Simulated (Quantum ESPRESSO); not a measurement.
# Atoms in YPt₃

YPt₃, cubic, space group Pm3̄m (No. 221), a = 4.116 Å. The picture shows the structure after relaxing cell and atoms with PBE in Quantum ESPRESSO.

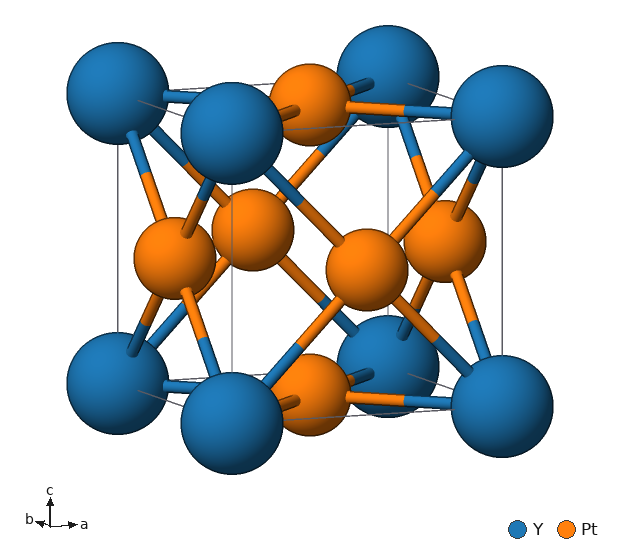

The frame is the conventional cell.

Each Y has twelve Pt neighbours, 2.91 Å away, at the corners of a regular cuboctahedron. Each Pt has four Y neighbours, 2.91 Å away, in a flat square.

With 1 formula unit in a cell of 69.7 Å³ the density is 16.05 g/cm³. The relaxed cell's volume is 3.5 % larger than the measured one.

Run time: 39 s on 4 MPI ranks of Arm Neoverse V1, shared host (Quantum ESPRESSO's pw.x, cell relaxation, PBE, YPt3, 4 atoms, k-mesh 8×8×8, cutoff 544.2 eV).

[This study's Quantum ESPRESSO runs used version 7.5.]
